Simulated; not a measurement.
**What other settings do to the phonons of LiMg (Pm-3m)**

Aim: a phonon run on LiMg (Pm-3m) at the usual settings, then tests of other inputs against it.

Program: an electronic-structure code. Level of theory: DFT PBEsol, scalar-relativistic, plane waves, PAW. Results are calculated unless marked as measured.

## 1. Set-up

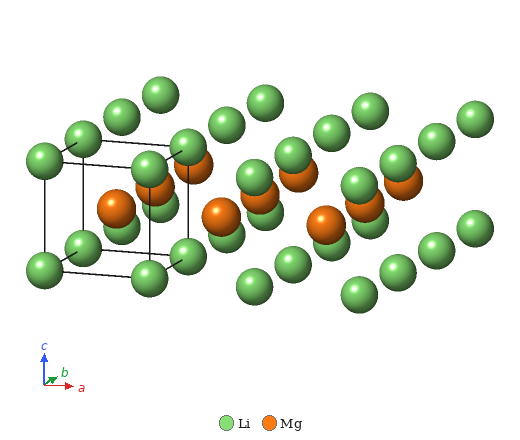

Start, viewed slightly off an axis; lithium green, magnesium orange. 3×3×1 cells are drawn. Some periodic images of atoms are drawn too.

## 2. Zone-centre response

The cell comes from relaxations at this level that are not shown. The zone centre comes first: it holds the modes that light can see, as far as symmetry allows. No field response is asked, since the mesh shows no gap.

Contents of input.yaml:

```yaml
crystal:
  lattice:
    - [3.4138712483, 0.0, 0.0]
    - [0.0, 3.4138712483, 0.0]
    - [0.0, 0.0, 3.4138712483]
  atoms:
    - { symbol: Li, position: [0.0, 0.0, 0.0] }
    - { symbol: Mg, position: [0.5, 0.5, 0.5] }
kpoints:
  mp_grid: { grid: [12, 12, 12] }
hamiltonian:
  xc: pbesol
scf:
  occupations: { method: methfessel_paxton, width: 0.15 }
output:
  eigenvalues: true
phonons:
  method: dfpt
```

On the command line:

```console
$ dft run input.yaml --threads 4 --pin off --max-ram 7168MiB --backend cpu --events-out ev --progress --plain --runs-dir out
```

Numbers of over 12 decimals in the logs are rounded to 6 here.

Log:

```text
Engine: dft, aarch64-unknown-linux-gnu
Pseudopotentials: kind: paw
Pseudopotential: Li, paw, valence charge 3, recommended cutoff 420 eV (normal), Li.paw
Pseudopotential: Mg, paw, valence charge 10, recommended cutoff 420 eV (normal), Mg.paw
Functional definition: PBEsol
  exchange = pbesol_x
  correlation = pbesol_c
Crystal: 2 atoms, lattice volume = 39.787 Å³
Basis set: ecut = 420 eV, 751 PW (Γ), exchange–correlation on 48×48×48 points (8 copies of the dense FFT grid, shifted against one another)
Bands: 11, of which v1, the nominal top of the filled ones, is band 7 counted from 1 (6 counted from 0)
Symmetry: 48 space group operations
k-points: 196 of 1728 (irreducible under 8 space group operations, time reversal used)
Non-local potential: Li, projectors of the file, l = 0: 3, l = 1: 2, l = 2: 1
Non-local potential: Mg, projectors of the file, l = 0: 3, l = 1: 2, l = 2: 1
PAW form: soft (Blöchl's): semilocal exchange-correlation on the pseudo side does not see the compensation charge
PAW frozen core: Mg, regenerated for the run's functional, and the local potential with it (the file was generated under x = pbe(κ = 0.804, μ = 0.219515), c = pbe(β = 0.066725))
PAW one-centre angular grid: Li, 110 points (default); XC on 64 Gauss nodes
PAW one-centre angular grid: Mg, 110 points (default); XC on 64 Gauss nodes
Initial density: superposition of atomic densities (neutral atoms: chi_scale 0, normalization atom), corrected by the library's trained network
Initial wavefunctions: pseudopotential atomic-orbital guess
Functional: x = pbesol(κ = 0.804, μ = 0.123457), c = pbesol(β = 0.046)
SCF iter   1: F=—  HF=-2115.170656 eV  |F-HF|=—  |Δ(HF+E_count)|=         —  Δρ=1.73e-3  dr2=5.83e-4  ethr=1.77e-3  ⟨swp⟩=5.0  Hψ=12575  notcnv=0
preconditioner: auto → none  [insulator: Δε(μ)=0.115 eV  Ē_g=7.460 eV  σ=0.150 eV  W_gap=0.58  n_scr=6 (ndim 8)  ℏωp=10.2 eV  f_vac=0.000  D(μ)=0.74/eV (n_scr^D=0)  ε∞_Penn≈2.9]
SCF iter   2: F=—  HF=-2115.169421 eV  |F-HF|=—  |Δ(HF+E_count)|=   1.24e-3  S|Δr|=    0.00e0  Δρ=6.14e-4  dr2=7.98e-5  ethr=4.48e-6  ⟨swp⟩=2.9  Hψ=5164  notcnv=0
SCF iter   3: F=—  HF=-2115.169277 eV  |F-HF|=—  |Δ(HF+E_count)|=   1.43e-4  S|Δr|=    0.00e0  Δρ=9.23e-5  dr2=1.23e-6  ethr=6.14e-7  ⟨swp⟩=2.0  Hψ=3376  notcnv=0  defer=2
SCF iter   4: F=—  HF=-2115.169278 eV  |F-HF|=—  |Δ(HF+E_count)|=   7.34e-7  S|Δr|=    0.00e0  Δρ=9.40e-5  dr2=1.13e-6  ethr=9.46e-9  ⟨swp⟩=2.0  Hψ=3383  notcnv=0  defer=2
SCF iter   5: F=—  HF=-2115.169276 eV  |F-HF|=—  |Δ(HF+E_count)|=   1.62e-6  S|Δr|=    0.00e0  Δρ=9.20e-6  dr2=1.02e-8  ethr=8.73e-9  ⟨swp⟩=2.0  Hψ=3280  notcnv=0  defer=2
SCF iter   6: F=—  HF=-2115.169276 eV  |F-HF|=—  |Δ(HF+E_count)|=   1.62e-8  S|Δr|=    0.00e0  Δρ=5.96e-7  dr2=6.37e-11  ethr=7.83e-11  ⟨swp⟩=2.0  Hψ=3326  notcnv=0  defer=2
SCF iter   7: F=-2115.169276 eV  HF=-2115.169276 eV  |F-HF|=0.00e0  |Δ(HF+E_count)|=  8.50e-11  S|Δr|=    0.00e0  Δρ=1.37e-8  dr2=4.64e-14  ethr=1.00e-12  ⟨swp⟩=5.8  Hψ=8367  notcnv=0
SCF 1 converged in 7 iterations: F = -2115.169276 eV  dr2 = 4.64e-14
  greatest PAW one-centre occupation: 1.000 electrons in one spin orbital (limit 2), on the Mg atom at site 1 (counted from 0), in its partial waves of l = 0
DFPT response loops at Γ: preconditioner auto → Kerker (q_TF=auto, 2.264 Å⁻¹) (partly filled bands, converged f_vac=0.000); β = 1.00, the filter's whole step (`scf.mixing.beta` (0.50) is not read by the response loops under this deck's `scf.mixing.preconditioner`; to damp them name `kerker` or `kerker_dos`, under which they read `scf.mixing.beta`, and type it under 1.00, their step now; both keys bind the ground state too); Broyden in place of MSR1
SCF converged after 7 iterations
Stability not checked: this state was not tested for a lower state beside it, because cold or Methfessel-Paxton smearing, or corrected tetrahedra, fill the levels in a way that the test cannot read (fill_not_monotonic; see scf.lower_state_search)
Free energy (F): -2115.169276 eV
Harris-Foulkes:  -2115.169276 eV  (|F-HF|=0.00e0)
Internal energy: -2115.170585 eV  (E = F + TS)
E sigma→0 (E₀):  -2115.169604 eV
Entropy (-TS):   0.001309 eV (0.654 meV/atom)
Fermi energy:    3.787122 eV
--- Per-component energies (eV) ---
  E_band       = -454.083968
  E_kinetic    = 96.453319
  E_local      = -1838.562255  (includes V_loc(G=0)·N_el)
  E_nonlocal   = 63.297018
  E_hartree    = 656.507749
  E_xc         = -38.255008
  E_vxc        = -49.591701  (∫ρ·V_xc dr)
  E_paw        = -300.955848  (= ΣΔE_a)
  E_vpaw       = -38.695868  (= ΣTr[D̂ρ^β])
  E_aug_tail   = 0.000016  (compensation charges beyond the density's cutoff)
  E_ewald      = -753.714439
  E_core_change = 0.058862  (= ΣΔE_core)
  E_smearing   = 0.001309  (= −TS)
  E_closure    = 0.000000  (closes the sum)
  Σ components = -2115.169276   (vs F -2115.169276, Δ=0.00e0)
--- Band table (eV; the first three rows and the last of 196) ---
  k-point 0: bands = [... 3 lower, -38.6627, -38.6627, -1.8203, 8.8872, 8.8872, 8.8872, 9.6917, 9.6917]
  k-point 1: bands = [... 3 lower, -38.6627, -38.6627, -1.7418, 7.6010, 8.9673, 8.9673, 9.7773, 11.0053]
  k-point 2: bands = [... 3 lower, -38.6625, -38.6625, -1.5077, 6.0783, 9.2071, 9.2071, 10.0330, 12.5199]
  k-point 195: bands = [... 3 lower, -38.6690, -38.6690, 6.0853, 6.0853, 6.0853, 6.4022, 6.4022, 6.4022]
--- Phonons (Γ-DFPT): 2 representative perturbations + reference, on 196 of 1728 k-points (Σ response iterations 6) ---
  k mesh reduced under 8 symmetry operations, with k and −k counted as one. Each operation leaves every solved perturbation unchanged. A smaller set is not used because it would not reduce the number of displacements times k-points to solve
  ASR residual: 1.623e-5 → 0.000e0 eV/Å²; symmetrization residual: 8.067e-7 eV/Å²
  ASR residual per site (eV/Å²): 9.09e-6 1.62e-5
  Γ frequencies (cm⁻¹): 0.00 0.00 0.00 324.70 324.70 324.70
  non-analytic LO–TO correction: not included (Born effective charges unavailable; polar crystals: no LO–TO splitting at Γ)
```

Wall time 4 s (4 threads of Arm Neoverse V2, shared host); peak memory 0.48 GiB; 15 s of CPU time.

The column dr2 measures how far the density is from self-consistency, as an energy; F and HF (Harris–Foulkes) agree once it is small.

This step gave:

- volume per atom: 19.89 Å³
- gap on the k-mesh: 0 eV
- sum-rule residual before enforcement: 1.62e-5 eV/Å²
- point group: m-3m
- highest optical mode at the zone centre (no LO-TO term): 324.7 cm⁻¹
- lowest optical zone-centre mode: 324.7 cm⁻¹

Patterns of degenerate modes are one choice out of their space. The modes at Γ (shares of kinetic energy by element, %):

```tsv
mode	frequency (cm⁻¹)	symmetry	Li %	Mg %
1	0.0	acoustic	22	78
2	0.0	acoustic	22	78
3	0.0	acoustic	22	78
4	324.7	T1u	78	22
5	324.7	T1u	78	22
6	324.7	T1u	78	22
```

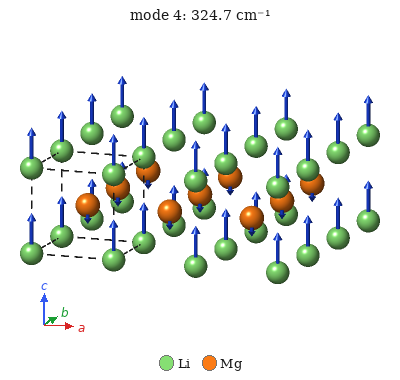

Displacement patterns of mode 4 at Γ; arrows are exaggerated. 3×3×1 cells are drawn. Some periodic images of atoms are drawn too.

Before it was imposed, the acoustic sum rule was missed by 1.6e-5 eV/Å². Small misses are needed for a sound result but don't prove that mesh and cutoff are converged. The lowest optical mode is real, 325 cm⁻¹.

## 3. Phonons on a q mesh

Stability and thermal properties need the whole zone. Linear response on a 4×4×4 q mesh gives force constants as far as a supercell of that size would.

input.yaml, as its differences from that of step 2:

```diff
@@ -18 +18,8 @@
   method: dfpt
+  qmesh: [4, 4, 4]
+  temperatures: { t_max: 1000, t_step: 50 }
+  qpath:
+    path:
+      - [[0.0, 0.0, 0.0], [0.0, 0.5, 0.0], [0.5, 0.5, 0.0], [0.0, 0.0, 0.0], [0.5, 0.5, 0.5], [0.0, 0.5, 0.0]]
+      - [[0.5, 0.5, 0.5], [0.5, 0.5, 0.0]]
+    npoints: 10
```

Log:

```text
[...]
Crystal: 2 atoms, lattice volume = 39.787 Å³
Basis set: ecut = 420 eV, 751 PW (Γ), exchange–correlation on 48×48×48 points (8 copies of the dense FFT grid, shifted against one another)
Bands: 11, of which v1, the nominal top of the filled ones, is band 7 counted from 1 (6 counted from 0)
Symmetry: 48 space group operations
k-points: 84 of 1728
[...]
SCF iter   1: F=—  HF=-2115.170659 eV  |F-HF|=—  |Δ(HF+E_count)|=         —  Δρ=1.73e-3  dr2=5.84e-4  ethr=1.77e-3  ⟨swp⟩=5.0  Hψ=5390  notcnv=0
[...]
SCF iter   7: F=-2115.169276 eV  HF=-2115.169276 eV  |F-HF|=4.55e-13  |Δ(HF+E_count)|=  8.23e-11  S|Δr|=    0.00e0  Δρ=1.35e-8  dr2=4.50e-14  ethr=1.00e-12  ⟨swp⟩=5.9  Hψ=3594  notcnv=0
SCF 1 converged in 7 iterations: F = -2115.169276 eV  dr2 = 4.50e-14
[...]
phonons: the bands overlap, so this run is a metal and interpolates without the dipole-dipole term. If the crystal is really an insulator or semiconductor, its LO-TO splitting is missing
NSCF: frozen V_eff on 84 k-points
[...]
DFPT response loops at q = (0, 0, 0) (fractional): preconditioner auto → Kerker (q_TF=auto, 2.264 Å⁻¹) (partly filled bands, converged f_vac=0.000); β = 1.00, the filter's whole step (`scf.mixing.beta` (0.50) is not read by the response loops under this deck's `scf.mixing.preconditioner`; to damp them name `kerker` or `kerker_dos`, under which they read `scf.mixing.beta`, and type it under 1.00, their step now; both keys bind the ground state too); Broyden in place of MSR1
[...]
SCF converged after 7 iterations
[...]
Free energy (F): -2115.169276 eV
[...]
Internal energy: -2115.170585 eV  (E = F + TS)
E sigma→0 (E₀):  -2115.169604 eV
Entropy (-TS):   0.001309 eV (0.654 meV/atom)
Fermi energy:    3.787122 eV
[...]
--- Band table (eV; the first three rows and the last of 84) ---
  k-point 0: bands = [... 3 lower, -38.6627, -38.6627, -1.8203, 8.8872, 8.8872, 8.8872, 9.6917, 9.6917]
  k-point 1: bands = [... 3 lower, -38.6627, -38.6627, -1.7418, 7.6010, 8.9673, 8.9673, 9.7773, 11.0053]
  k-point 2: bands = [... 3 lower, -38.6625, -38.6625, -1.5077, 6.0783, 9.2071, 9.2071, 10.0330, 12.5199]
  k-point 83: bands = [... 3 lower, -38.6690, -38.6690, 6.0853, 6.0853, 6.0853, 6.4022, 6.4022, 6.4022]
--- Phonons (Γ-DFPT): 2 representative perturbations + reference (Σ response iterations 6) ---
  ASR residual: 1.582e-5 → 0.000e0 eV/Å²; symmetrization residual: 7.903e-7 eV/Å²
  ASR residual per site (eV/Å²): 9.11e-6 1.58e-5
  Γ frequencies (cm⁻¹): 0.00 0.00 0.00 324.70 324.70 324.70
--- Phonons (arbitrary-q DFPT): 10 irreducible q on the 4×4×4 mesh ---
  q = [0.0000, 0.0000, 0.0000] (star 1, of the zone-centre solve; hermiticity 7.55e-7, symmetrization 1.97e-12): -0.00 0.00 0.00 324.70 324.70 324.70
  q = [0.0000, 0.0000, 0.2500] (star 6, 4 solved perturbations in 1848 linear systems a pass and spin channel, the states on 588 of 1728 k-point pairs; hermiticity 9.74e-7, symmetrization 1.46e-12): 107.32 107.32 112.91 308.57 316.28 316.28
[...]
q = [0.0000, 0.2500, -0.5000] (star 12, 6 solved perturbations on 588 of 1728 k-point pairs; hermiticity 9.54e-7, symmetrization 2.53e-8): 115.61 126.14 157.07 301.20 311.94 312.60
[...]
sum rule: each row above includes the acoustic sum rule's correction from the zone centre's row sums; it moved no ω² by more than (0.60 cm⁻¹)²
  mesh force constants: q→R imaginary residual 3.07e-18; ASR residual 1.582e-5 → 0.000e0 eV/Å²; symmetrization residual 2.665e-15 eV/Å²
  interpolated dispersion: 62 rows × 6 modes
  density of states and harmonic sums: on the 20×20×20 q-mesh, interpolated from the force constants of a 4×4×4 supercell (no non-analytic term)
  largest difference from the sums on the solved wave vectors: F 1.13e-2 eV, S 1.53e-5 and C_V 4.01e-6 eV/K
  zero-point energy: 0.081656 eV/cell   skipped modes (ω ≤ 0): 3   left out of the sums: 6.25e-5 of the cell's modes: C_V's classical limit lies that fraction below 3 k_B per atom; for a crystal, a wire or a layer, F and S can be off by more, and a phonons.interpolated_qmesh denser along its periods is the remedy for the sampling
```

It took 1.7 min on 4 threads; peak memory 1.1 GiB; 6.6 min of CPU time.

This step gave:

```
sum-rule residual before enforcement                       : 1.58e-5 eV/Å²
lowest frequency on the path                               : 0 cm⁻¹
highest frequency on the path or at a solved wavevector    : 328.6 cm⁻¹
mean frequency                                             : 219.5 cm⁻¹
Debye temperature (second moment)                          : 442 K
logarithmic mean frequency                                 : 198.1 cm⁻¹
lowest mode on the q mesh (acoustic modes at Γ apart)      : 71.08 cm⁻¹
zero-point energy per atom                                 : 40.83 meV
heat capacity at 300 K                                     : 22.48 J/(mol atoms K)
vibrational entropy at 300 K                               : 27.52 J/(mol atoms K)
edges of the widest gap between branches, on path and mesh : 187, 277.8 cm⁻¹
```

Frequencies (cm⁻¹) solved at each irreducible wavevector; negative means imaginary. Frequencies by wavevector, by row:

```tsv
q in reciprocal lattice units	star	mode 1	mode 2	mode 3	mode 4	mode 5	mode 6
0 0 0	1	0	0	0	324.7	324.7	324.7
0 0 0.25	6	107.3	107.3	112.9	308.6	316.3	316.3
0 0 -0.5	3	155.8	155.8	156.3	277.8	305	305
0 0.25 0.25	12	71.1	132.8	151.9	290.6	308.1	323.1
0 0.25 -0.5	12	115.6	126.1	157.1	301.2	311.9	312.6
0 -0.5 -0.5	3	99.1	99.1	159.8	302.3	328.6	328.6
0.25 0.25 0.25	8	127.3	127.3	143.5	296.8	312.4	312.4
0.25 0.25 -0.5	12	119.6	135.8	165.4	296.5	310.6	313.4
0.25 -0.5 -0.5	6	142.7	142.7	161.6	295	314.9	314.9
-0.5 -0.5 -0.5	1	187	187	187	307.3	307.3	307.3
```

Symmetry leaves 10 wavevectors to solve. The lowest mode among them, the acoustic zeros apart, lies at q = (0, 0.25, 0.25) and is real, 71.1 cm⁻¹.

## 4. Test: a supercell key

The change under test: a supercell key. Against the base run the input also has no q mesh and a cap on SCF iterations.

input.yaml, the sections that differ from step 3:

```yaml
scf:
  occupations: { method: methfessel_paxton, width: 0.15 }
  max_iter: 90
phonons:
  method: dfpt
  supercell: [2, 2, 2]
# crystal, kpoints, hamiltonian, output: as in step 3
```

Log:

```text
Error: invalid value for `phonons.supercell`: set with method: dfpt — a finite-displacement knob: the key is read under method: fd alone, which displaces atoms in that supercell; dfpt displaces nothing. How far the force constants reach is set under fd by supercell's repeats or qmesh's divisions, and under dfpt by the divisions of qmesh, the mesh of wave vectors that it solves, the costly one; without qmesh dfpt forms no density of states and no thermodynamic sums. Remove supercell
```

Elapsed: 0.02 s, on 4 threads; peak memory 0.03 GiB.

The program refused the input before any cycle.

The program's message: “Error: invalid value for `phonons.supercell`: set with method: dfpt — a finite-displacement knob: the key is read under method: fd alone, which displaces atoms in that supercell; dfpt displaces nothin …”

The fault put into the input: a supercell asked of linear response.

## 5. Test: response accuracy high

The change under test: response accuracy high. The key sets when the response loops end. Against the base run the input also has a 2×2×2 q mesh.

input.yaml, the sections that differ from step 4:

```yaml
scf:
  occupations: { method: methfessel_paxton, width: 0.15 }
phonons:
  method: dfpt
  qmesh: [2, 2, 2]
  temperatures: { t_max: 1000, t_step: 50 }
  qpath:
    path:
      - [[0.0, 0.0, 0.0], [0.0, 0.5, 0.0], [0.5, 0.5, 0.0], [0.0, 0.0, 0.0], [0.5, 0.5, 0.5], [0.0, 0.5, 0.0]]
      - [[0.5, 0.5, 0.5], [0.5, 0.5, 0.0]]
    npoints: 10
  response_accuracy: high
# crystal, kpoints, hamiltonian, output: as in step 4
```

Log:

```text
[...]
Crystal: 2 atoms, lattice volume = 39.787 Å³
Basis set: ecut = 420 eV, 751 PW (Γ), exchange–correlation on 48×48×48 points (8 copies of the dense FFT grid, shifted against one another)
Bands: 11, of which v1, the nominal top of the filled ones, is band 7 counted from 1 (6 counted from 0)
Symmetry: 48 space group operations
k-points: 84 of 1728
[...]
SCF iter   1: F=—  HF=-2115.170659 eV  |F-HF|=—  |Δ(HF+E_count)|=         —  Δρ=1.73e-3  dr2=5.84e-4  ethr=1.77e-3  ⟨swp⟩=5.0  Hψ=5390  notcnv=0
[...]
SCF iter   7: F=-2115.169276 eV  HF=-2115.169276 eV  |F-HF|=4.55e-13  |Δ(HF+E_count)|=  8.23e-11  S|Δr|=    0.00e0  Δρ=1.35e-8  dr2=4.50e-14  ethr=1.00e-12  ⟨swp⟩=5.9  Hψ=3594  notcnv=0
SCF 1 converged in 7 iterations: F = -2115.169276 eV  dr2 = 4.50e-14
[...]
SCF converged after 7 iterations
[...]
Free energy (F): -2115.169276 eV
[...]
Internal energy: -2115.170585 eV  (E = F + TS)
E sigma→0 (E₀):  -2115.169604 eV
Entropy (-TS):   0.001309 eV (0.654 meV/atom)
Fermi energy:    3.787122 eV
[...]
--- Band table (eV; the first three rows and the last of 84) ---
  k-point 0: bands = [... 3 lower, -38.6627, -38.6627, -1.8203, 8.8872, 8.8872, 8.8872, 9.6917, 9.6917]
  k-point 1: bands = [... 3 lower, -38.6627, -38.6627, -1.7418, 7.6010, 8.9673, 8.9673, 9.7773, 11.0053]
  k-point 2: bands = [... 3 lower, -38.6625, -38.6625, -1.5077, 6.0783, 9.2071, 9.2071, 10.0330, 12.5199]
  k-point 83: bands = [... 3 lower, -38.6690, -38.6690, 6.0853, 6.0853, 6.0853, 6.4022, 6.4022, 6.4022]
[...]
ASR residual: 1.635e-5 → 0.000e0 eV/Å²; symmetrization residual: 2.808e-9 eV/Å²
  ASR residual per site (eV/Å²): 1.04e-5 1.63e-5
  Γ frequencies (cm⁻¹): 0.00 0.00 0.00 324.70 324.70 324.70
--- Phonons (arbitrary-q DFPT): 4 irreducible q on the 2×2×2 mesh ---
[...]
interpolated dispersion: 62 rows × 6 modes
[...]
```

Wall time 22 s (4 threads); peak memory 0.59 GiB; 86 s of CPU time.

Numbers from this step:

* sum-rule residual before enforcement: 1.63e-5 eV/Å²
* mean frequency: 221.9 cm⁻¹
* Debye temperature (second moment): 446 K
* logarithmic mean frequency: 199.7 cm⁻¹
* lowest mode on the q mesh (acoustic modes at Γ apart): 99.13 cm⁻¹
* zero-point energy per atom: 41.27 meV
* heat capacity at 300 K: 22.43 J/(mol atoms K)
* vibrational entropy at 300 K: 27.34 J/(mol atoms K)

Frequencies (cm⁻¹) solved at each irreducible wavevector; negative means imaginary. Frequencies by wavevector, by row:

```tsv
q in reciprocal lattice units	star	mode 1	mode 2	mode 3	mode 4	mode 5	mode 6
0 0 0	1	0	0	0	324.7	324.7	324.7
0 0 -0.5	3	155.8	155.8	156.3	277.8	305	305
0 -0.5 -0.5	3	99.1	99.1	159.8	302.3	328.6	328.6
-0.5 -0.5 -0.5	1	187	187	187	307.3	307.3	307.3
```

Patterns of degenerate modes are one choice out of their space. The modes at Γ (shares of kinetic energy by element, %):

```tsv
mode	frequency (cm⁻¹)	symmetry	Li %	Mg %
1	0.0	acoustic	22	78
2	0.0	acoustic	22	78
3	0.0	acoustic	22	78
4	324.7	T1u	78	22
5	324.7	T1u	78	22
6	324.7	T1u	78	22
```

With response accuracy high the modes at Γ move by less than 0.1 cm⁻¹.

[end of part 1 of 2]

[Logs are printed without paths, hosts, clocks, repeated set-up lines and the standing remarks that a program may print on its own settings, such as how far it seeks lower states.]

[Hosts, paths, dates, database ids (printed as entryN), source tags and the programs' standing remarks are cut or masked in the printed files.]
